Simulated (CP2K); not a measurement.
**C3H6O (acetone): PBE0/cc-pVDZ**

Aim: the energy change on altering one bond length of C3H6O (acetone) at PBE0/cc-pVDZ, from 2 runs. 

Program for the calculation: CP2K 2026.2.

**Measured values to compare with.**

NIST CCCBDB quotes, for the gas: dipole moment 2.88 D.

The results are compared with them further down.

### Step 1. The structure to begin with

The species is C3H6O (10 atoms), meant as a singlet with charge 0. As SMILES, `CC(C)=O`. The shape is that of a PBE0-D4/def2-TZVP optimisation.

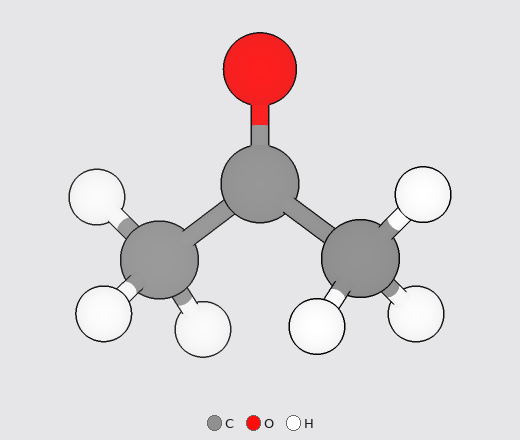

The structure, seen from a chosen angle (carbon grey, oxygen red, hydrogen white).

### Step 2. The energy at PBE0/cc-pVDZ

File qs.inp:

```
&GLOBAL
   PROJECT_NAME qs
   RUN_TYPE ENERGY
   PRINT_LEVEL MEDIUM
&END GLOBAL

&FORCE_EVAL
   METHOD Quickstep
   &DFT
      BASIS_SET_FILE_NAME ./cc_pvdz.basis
      POTENTIAL_FILE_NAME POTENTIAL
      CHARGE 0
      MULTIPLICITY 1
      &QS
         METHOD GAPW
         EPS_DEFAULT 1.0E-10
      &END QS
      &MGRID
         CUTOFF 280
         REL_CUTOFF 50
         NGRIDS 4
      &END MGRID
      &POISSON
         PERIODIC NONE
         POISSON_SOLVER MULTIPOLE
      &END POISSON
      &SCF
         SCF_GUESS ATOMIC
         EPS_SCF 1.0E-07
         MAX_SCF 80
         ADDED_MOS 5
         &DIAGONALIZATION
            ALGORITHM STANDARD
         &END DIAGONALIZATION
         &MIXING
            METHOD DIRECT_P_MIXING
            ALPHA 0.4
         &END MIXING
      &END SCF
      &XC
         &XC_FUNCTIONAL
            &HYB_GGA_XC_PBEH
            &END HYB_GGA_XC_PBEH
         &END XC_FUNCTIONAL
         &HF
            FRACTION 0.25
            &SCREENING
               EPS_SCHWARZ 1.0E-10
               SCREEN_ON_INITIAL_P F
            &END SCREENING
            &INTERACTION_POTENTIAL
               POTENTIAL_TYPE COULOMB
            &END INTERACTION_POTENTIAL
            &MEMORY
               MAX_MEMORY 1050
            &END MEMORY
         &END HF
      &END XC
      &PRINT
         &MOMENTS
            PERIODIC F
            REFERENCE COM
            MAX_MOMENT 1
         &END MOMENTS
         &MO ON
            ENERGIES T
            OCCUPATION_NUMBERS T
            NDIGITS 6
            &EACH
               QS_SCF 0
            &END EACH
            ADD_LAST NUMERIC
         &END MO
         &LOWDIN ON
         &END LOWDIN
         &HIRSHFELD OFF
         &END HIRSHFELD
      &END PRINT
   &END DFT
   &SUBSYS
      &CELL
         ABC [angstrom] 10.1 10.2 10.2
         PERIODIC NONE
      &END CELL
      &COORD
         C     -0.763500     0.843700    -0.605500
         C      0.498000     0.046700    -0.400600
         C      0.525100    -0.866200     0.797100
         O      1.435000     0.134800    -1.154100
         H     -1.637300     0.186500    -0.611300
         H     -0.898500     1.540800     0.227000
         H     -0.707800     1.399400    -1.539600
         H     -0.233900    -1.646100     0.683600
         H      1.506700    -1.325600     0.895800
         H      0.276100    -0.314000     1.707400
      &END COORD
      &TOPOLOGY
         &CENTER_COORDINATES
         &END CENTER_COORDINATES
      &END TOPOLOGY
      &KIND C
         BASIS_SET cc-pVDZ
         POTENTIAL ALL
         LEBEDEV_GRID 194
         RADIAL_GRID 100
      &END KIND
      &KIND O
         BASIS_SET cc-pVDZ
         POTENTIAL ALL
         LEBEDEV_GRID 194
         RADIAL_GRID 100
      &END KIND
      &KIND H
         BASIS_SET cc-pVDZ
         POTENTIAL ALL
         LEBEDEV_GRID 194
         RADIAL_GRID 100
      &END KIND
   &END SUBSYS
&END FORCE_EVAL
```

Command:

```bash
$ OMP_NUM_THREADS=1 cp2k.psmp -i qs.inp > qs.out 2>&1
```

Standard output:

```text
CP2K| version string:                                       CP2K version 2026.2
[...]
 GLOBAL| Method name                                                        CP2K
[...]
 GLOBAL| Run type                                                         ENERGY
[...]
 DFT| Spin restricted Kohn-Sham (RKS) calculation                            RKS
 DFT| Multiplicity                                                             1
[...]
 DFT| Charge                                                                   0
[...]
 FUNCTIONAL| HYB_GGA_XC_PBEH:
[...]
 QS| Method:                                                                GAPW
[...]
 QS| Density cutoff [a.u.]:                                                140.0
[...]
 QS| Relative density cutoff [a.u.]:                                        25.0
[...]
                             - Atoms:                                         10
[...]
                             - Spherical basis functions:                     86
[...]
 Number of electrons:                                                         32
[...]
     1 P_Mix/Diag. 0.40E+00    5.3     0.85892574      -193.6809417919 -1.94E+02
[...]
    16 DIIS/Diag.  0.53E-07    1.3     0.00000002      -192.9380501174 -3.69E-13
  *** SCF run converged in    16 steps ***
[...]
  Overlap energy of the core charge distribution:               0.00000733618594
  Self energy of the core charge distribution:               -168.71120383823850
  Core Hamiltonian energy:                                    -25.40103682645058
  Hartree energy:                                              60.00268368583794
  Exchange-correlation energy:                                 -8.71863806411478
  Hartree-Fock Exchange energy:                                -6.47794269240887
[...]
                     Mulliken Population Analysis
 #  Atom  Element  Kind  Atomic population                           Net charge
       1     C        1          6.068018                             -0.068018
       2     C        1          6.020002                             -0.020002
       3     C        1          6.067802                             -0.067802
       4     O        2          8.211208                             -0.211208
       5     H        3          0.940985                              0.059015
       6     H        3          0.934446                              0.065554
       7     H        3          0.940976                              0.059024
       8     H        3          0.934428                              0.065572
       9     H        3          0.941040                              0.058960
      10     H        3          0.941095                              0.058905
 # Total charge                             32.000000                 -0.000000
[...]
  Dipole moment [Debye]
    X= -0.2149272E+01 Y= -0.2011121E+00 Z=  0.1728901E+01  Total=      2.7656672
 ENERGY| Total FORCE_EVAL ( QS ) energy [hartree]           -192.938050117440326
[...]
```

It took 26 s on 1 thread of Arm Neoverse V1, shared host; peak memory 0.64 GiB.

### Step 3. The distorted shape, same level

File molecule.xyz:

```xyz
10

C     -1.141923     1.082783    -0.666966
C      0.498000     0.046700    -0.400600
C      0.525100    -0.866200     0.797100
O      1.435000     0.134800    -1.154100
H     -2.015723     0.425583    -0.672766
H     -1.276923     1.779883     0.165534
H     -1.086223     1.638483    -1.601066
H     -0.233900    -1.646100     0.683600
H      1.506700    -1.325600     0.895800
H      0.276100    -0.314000     1.707400
```

File molecule.inp:

```
&GLOBAL
 PROJECT_NAME molecule
 RUN_TYPE ENERGY
 PRINT_LEVEL MEDIUM
&END GLOBAL
&FORCE_EVAL
 METHOD QUICKSTEP
 &DFT
  BASIS_SET_FILE_NAME ./cc_pvdz.basis
  POTENTIAL_FILE_NAME POTENTIAL
  CHARGE 0
  MULTIPLICITY 1
  # Quickstep
  &QS
   METHOD GAPW
   EPS_DEFAULT 1.0E-10
  &END QS
  &MGRID
   CUTOFF 280
   REL_CUTOFF 50
   NGRIDS 4
  &END MGRID
  &POISSON
   PERIODIC NONE
   POISSON_SOLVER MULTIPOLE
  &END POISSON
  &SCF
   SCF_GUESS ATOMIC
   EPS_SCF 1.0E-07
   MAX_SCF 150
   ADDED_MOS 5
   &DIAGONALIZATION
    ALGORITHM STANDARD
   &END DIAGONALIZATION
   &MIXING
    METHOD DIRECT_P_MIXING
    ALPHA 0.4
   &END MIXING
  &END SCF
  # exchange and correlation
  &XC
   &XC_FUNCTIONAL
    &HYB_GGA_XC_PBEH
    &END HYB_GGA_XC_PBEH
   &END XC_FUNCTIONAL
   # exact exchange
   &HF
    FRACTION 0.25
    &SCREENING
     EPS_SCHWARZ 1.0E-10
     SCREEN_ON_INITIAL_P F
    &END SCREENING
    &INTERACTION_POTENTIAL
     POTENTIAL_TYPE COULOMB
    &END INTERACTION_POTENTIAL
    &MEMORY
     MAX_MEMORY 1050
    &END MEMORY
   &END HF
  &END XC
  &PRINT
   &MOMENTS
    PERIODIC F
    REFERENCE COM
    MAX_MOMENT 1
   &END MOMENTS
   &MO ON
    ENERGIES T
    OCCUPATION_NUMBERS T
    NDIGITS 6
    &EACH
     QS_SCF 0
    &END EACH
    ADD_LAST NUMERIC
   &END MO
   &LOWDIN ON
   &END LOWDIN
   &HIRSHFELD OFF
   &END HIRSHFELD
   &MO_MOLDEN ON
    NDIGITS 8
   &END MO_MOLDEN
  &END PRINT
 &END DFT
 # atoms, cell and kinds
 &SUBSYS
  # box in angstrom
  &CELL
   ABC [angstrom] 10.5 10.4 10.3
   PERIODIC NONE
  &END CELL
  &TOPOLOGY
   COORD_FILE_NAME molecule.xyz
   COORD_FILE_FORMAT XYZ
   &CENTER_COORDINATES
   &END CENTER_COORDINATES
  &END TOPOLOGY
  &KIND C
   BASIS_SET cc-pVDZ
   POTENTIAL ALL
   LEBEDEV_GRID 194
   RADIAL_GRID 100
  &END KIND
  &KIND O
   BASIS_SET cc-pVDZ
   POTENTIAL ALL
   LEBEDEV_GRID 194
   RADIAL_GRID 100
  &END KIND
  &KIND H
   BASIS_SET cc-pVDZ
   POTENTIAL ALL
   LEBEDEV_GRID 194
   RADIAL_GRID 100
  &END KIND
 &END SUBSYS
&END FORCE_EVAL
```

Command:

```bash
$ OMP_NUM_THREADS=1 cp2k.psmp -i molecule.inp > molecule.out 2>&1
```

Standard output (excerpt; [...] marks lines left out):

```text
CP2K| version string:                                       CP2K version 2026.2
[...]
 GLOBAL| Method name                                                        CP2K
[...]
 GLOBAL| Run type                                                         ENERGY
[...]
 DFT| Spin restricted Kohn-Sham (RKS) calculation                            RKS
 DFT| Multiplicity                                                             1
[...]
 DFT| Charge                                                                   0
[...]
 FUNCTIONAL| HYB_GGA_XC_PBEH:
[...]
 QS| Method:                                                                GAPW
[...]
 QS| Density cutoff [a.u.]:                                                140.0
[...]
 QS| Relative density cutoff [a.u.]:                                        25.0
[...]
                             - Atoms:                                         10
[...]
                             - Spherical basis functions:                     86
[...]
 Number of electrons:                                                         32
[...]
     1 P_Mix/Diag. 0.40E+00    5.0     0.85579423      -193.3340635355 -1.93E+02
[...]
    17 DIIS/Diag.  0.50E-07    1.3     0.00000007      -192.8900369465  1.71E-13
  *** SCF run converged in    17 steps ***
[...]
  Overlap energy of the core charge distribution:               0.00000723568742
  Self energy of the core charge distribution:               -168.71120383823850
  Core Hamiltonian energy:                                    -25.79935709403141
  Hartree energy:                                              60.36964986235960
  Exchange-correlation energy:                                 -8.61528621490406
  Hartree-Fock Exchange energy:                                -6.43799590645484
[...]
                     Mulliken Population Analysis
 #  Atom  Element  Kind  Atomic population                           Net charge
       1     C        1          6.213529                             -0.213529
       2     C        1          5.959419                              0.040581
       3     C        1          6.047218                             -0.047218
       4     O        2          8.178798                             -0.178798
[...]
  Dipole moment [Debye]
    X= -0.1503012E+01 Y= -0.6433518E+00 Z=  0.1860804E+01  Total=      2.4770021
 ENERGY| Total FORCE_EVAL ( QS ) energy [hartree]           -192.890036946478290
[...]
```

Wall time 27 s (1 thread of Arm Neoverse V1, shared host); peak memory 0.64 GiB.

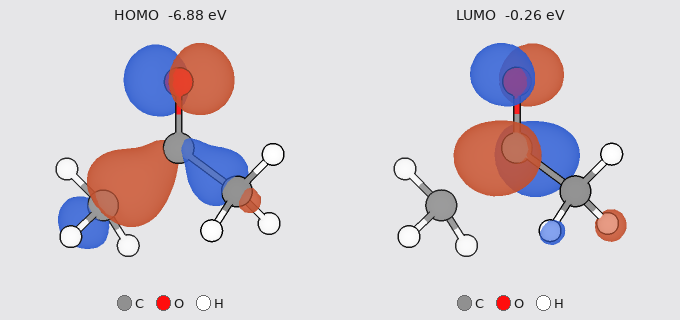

Frontier orbitals of this run, surfaces at ±0.2 Å^-3/2.

### Step 4. Summary of results

Level: PBE0/cc-pVDZ.

| quantity | value |
| --- | --- |
| first shape: total energy | -192.93805 Eh |
| first shape: dipole moment | 2.77 D |
| first shape: HOMO energy | -6.96 eV |
| first shape: LUMO energy | -0.03 eV |
| first shape: HOMO–LUMO gap | 6.92 eV |
| distorted shape: total energy | -192.89004 Eh |
| distorted shape: dipole moment | 2.48 D |
| distorted shape: HOMO energy | -6.88 eV |
| distorted shape: LUMO energy | -0.26 eV |
| distorted shape: HOMO–LUMO gap | 6.63 eV |
| energy change with the C1–C2 bond stretched from 1.506 to 1.958 Å | 1.307 eV |

With the C1–C2 bond stretched from 1.506 to 1.958 Å the energy rises by 1.31 eV (30 kcal/mol). The first shape isn't relaxed at this level, so the change isn't measured from a minimum. The measured dipole moment is 2.88 D (NIST CCCBDB); the computed value is 0.11 D (4 %) too low.
